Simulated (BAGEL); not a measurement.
# HF/def2-TZVPP (density fitting with qzvpp-jkfit) run of CH3F (fluoromethane)

What is the energy change on altering one bond length of CH3F (fluoromethane) at HF/def2-TZVPP (density fitting with qzvpp-jkfit)? 

The results are computed with BAGEL 1.2.2.

7 further runs of the same task are left out: 5 that didn't finish, 2 set aside as unsound or not needed. Runs told in other sessions of the task aren't counted.

**Measured values to compare with.**

From NIST CCCBDB, for the gas: dipole moment 1.85 D.

The results are compared with them further down.

**1. Starting point**

CH3F: 5 atoms, total charge 0, spin state singlet. As SMILES, `CF`. The coordinates come from a PBE0-D4/def2-TZVP relaxation.

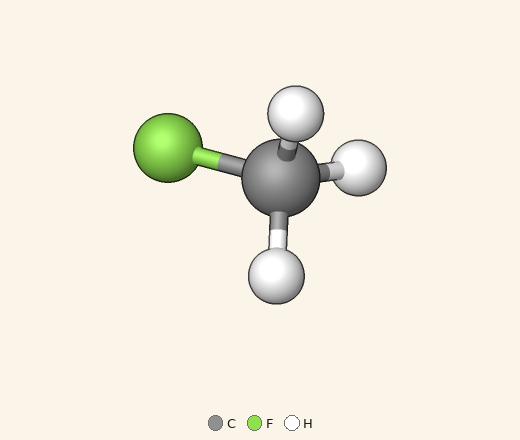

Viewed from a chosen angle; carbon grey, fluorine green, hydrogen white.

**2. A single-point energy at HF/def2-TZVPP (density fitting with qzvpp-jkfit)**

input.json

```json
{ "bagel": [

{
  "title": "molecule",
  "basis": "tzvpp",
  "df_basis": "qzvpp-jkfit",
  "angstrom": true,
  "geometry": [
    { "atom": "C", "xyz": [   -0.050700,    0.032900,    0.007800 ] },
    { "atom": "F", "xyz": [    1.094100,   -0.710500,   -0.168600 ] },
    { "atom": "H", "xyz": [   -0.918700,   -0.626900,   -0.058000 ] },
    { "atom": "H", "xyz": [   -0.104800,    0.796000,   -0.772000 ] },
    { "atom": "H", "xyz": [   -0.019800,    0.508500,    0.990700 ] }
  ]
},
{ "title": "hf" },
{ "title": "print", "file": "orbitals.molden", "orbitals": true }

]}
```

Run with:

```
$ BAGEL_NUM_THREADS=1 BAGEL input.json > input.out
```

The log of the run:

```text
* using 1 threads per process

  ===============================================================
  ===============================================================

  *** Geometry ***

  { "atom" : "C", "xyz" : [     -0.095809,      0.062172,      0.014740 ] },
  { "atom" : "F", "xyz" : [      2.067549,     -1.342650,     -0.318608 ] },
  { "atom" : "H", "xyz" : [     -1.736091,     -1.184669,     -0.109604 ] },
  { "atom" : "H", "xyz" : [     -0.198043,      1.504222,     -1.458869 ] },
  { "atom" : "H", "xyz" : [     -0.037417,      0.960926,      1.872152 ] },

  Number of auxiliary basis functions:      206

  Since a DF basis is specified, we compute 2- and 3-index integrals:
    o Being stored without compression. Storage requirement is 0.018 GB

  Number of basis functions:      104
  Number of electrons      :       18

    * METHOD: MOLECULE                             0.06

  *** RHF ***

  === Nuclear Repulsion ===
    37.4512500556

      * DIIS with orbital gradients will be used.

  === RHF iteration (tzvpp) ===
      0       -138.98586722          0.01877434           0.01
      1       -139.06552331          0.01083532           0.01
      2       -139.10104453          0.00174314           0.01
      3       -139.10213037          0.00050135           0.01
      4       -139.10219624          0.00008534           0.01
      5       -139.10219981          0.00002075           0.01
      6       -139.10220009          0.00000479           0.02
      7       -139.10220011          0.00000135           0.02
      8       -139.10220011          0.00000057           0.01
      9       -139.10220011          0.00000013           0.01
     10       -139.10220011          0.00000003           0.01
     11       -139.10220011          0.00000001           0.02
     12       -139.10220011          0.00000000           0.01
    * SCF iteration converged.

    * Permanent dipole moment:
           (    0.660930,    -0.429164,    -0.101842) a.u.

    * METHOD: HF                                   0.25

    * METHOD: PRINT                                0.02

  ===============================================================
```

Run time: 0.5 s. Hardware: 1 thread of Arm Neoverse V2, shared host.

**3. The distorted shape, same level**

calc.json

```json
{ "bagel": [

{
  "title": "molecule",
  "basis": "tzvpp",
  "df_basis": "qzvpp-jkfit",
  "angstrom": "true",
  "geometry": [
    { "atom": "C", "xyz": [   -0.034471,   -0.196017,    0.241726 ] },
    { "atom": "F", "xyz": [    1.110329,   -0.939417,    0.065326 ] },
    { "atom": "H", "xyz": [   -0.902471,   -0.855817,    0.175926 ] },
    { "atom": "H", "xyz": [   -0.104800,    0.796000,   -0.772000 ] },
    { "atom": "H", "xyz": [   -0.003571,    0.279583,    1.224626 ] }
  ]
},
{
  "title": "hf"
},
{
  "title": "print",
  "file": "orbitals.molden",
  "orbitals": "true"
}

]}
```

Run with:

```
$ BAGEL_NUM_THREADS=1 BAGEL calc.json > calc.out
```

The log of the run:

```text
* using 1 threads per process

  ===============================================================
  ===============================================================

  *** Geometry ***

  { "atom" : "C", "xyz" : [     -0.065141,     -0.370418,      0.456796 ] },
  { "atom" : "F", "xyz" : [      2.098218,     -1.775241,      0.123448 ] },
  { "atom" : "H", "xyz" : [     -1.705423,     -1.617260,      0.332452 ] },
  { "atom" : "H", "xyz" : [     -0.198043,      1.504222,     -1.458869 ] },
  { "atom" : "H", "xyz" : [     -0.006748,      0.528335,      2.314208 ] },

  Number of auxiliary basis functions:      206

  Since a DF basis is specified, we compute 2- and 3-index integrals:
    o Being stored without compression. Storage requirement is 0.018 GB

  Number of basis functions:      104
  Number of electrons      :       18

    * METHOD: MOLECULE                             0.06

  *** RHF ***

  === Nuclear Repulsion ===
    36.4314376550

      * DIIS with orbital gradients will be used.

  === RHF iteration (tzvpp) ===
      0       -138.93539402          0.01847965           0.01
      1       -139.01669538          0.01134592           0.01
      2       -139.05736709          0.00167647           0.01
      3       -139.05852099          0.00050860           0.01
      4       -139.05860599          0.00010808           0.01
      5       -139.05861343          0.00002775           0.01
      6       -139.05861409          0.00000567           0.02
      7       -139.05861411          0.00000144           0.02
      8       -139.05861412          0.00000058           0.01
      9       -139.05861412          0.00000015           0.02
     10       -139.05861412          0.00000004           0.01
     11       -139.05861412          0.00000002           0.01
     12       -139.05861412          0.00000000           0.01
    * SCF iteration converged.

    * Permanent dipole moment:
           (    0.635664,    -0.315072,    -0.203719) a.u.

    * METHOD: HF                                   0.24

    * METHOD: PRINT                                0.02

  ===============================================================
```

It took 0.48 s on 1 thread of Arm Neoverse V2, shared host.

**4. Summary of results**

At HF/def2-TZVPP (density fitting with qzvpp-jkfit):

```
                                                         quantity          value
                                        first shape: total energy  -139.10220 Eh
                                       first shape: dipole moment         2.02 D
                                         first shape: HOMO energy      -14.38 eV
                                         first shape: LUMO energy        4.19 eV
                                       first shape: HOMO–LUMO gap       18.57 eV
                                    distorted shape: total energy  -139.05861 Eh
                                   distorted shape: dipole moment         1.88 D
                                     distorted shape: HOMO energy      -12.96 eV
                                     distorted shape: LUMO energy        3.68 eV
                                   distorted shape: HOMO–LUMO gap       16.64 eV
energy change with the C1–H4 bond stretched from 1.092 to 1.420 Å       1.186 eV
```

**Reading.** With the C1–H4 bond stretched from 1.092 to 1.420 Å the energy rises by 1.19 eV (27 kcal/mol). The first shape isn't relaxed at this level, so the change isn't measured from a minimum. The measured dipole moment is 1.85 D (NIST CCCBDB); the computed value is 0.17 D (9 %) too high.
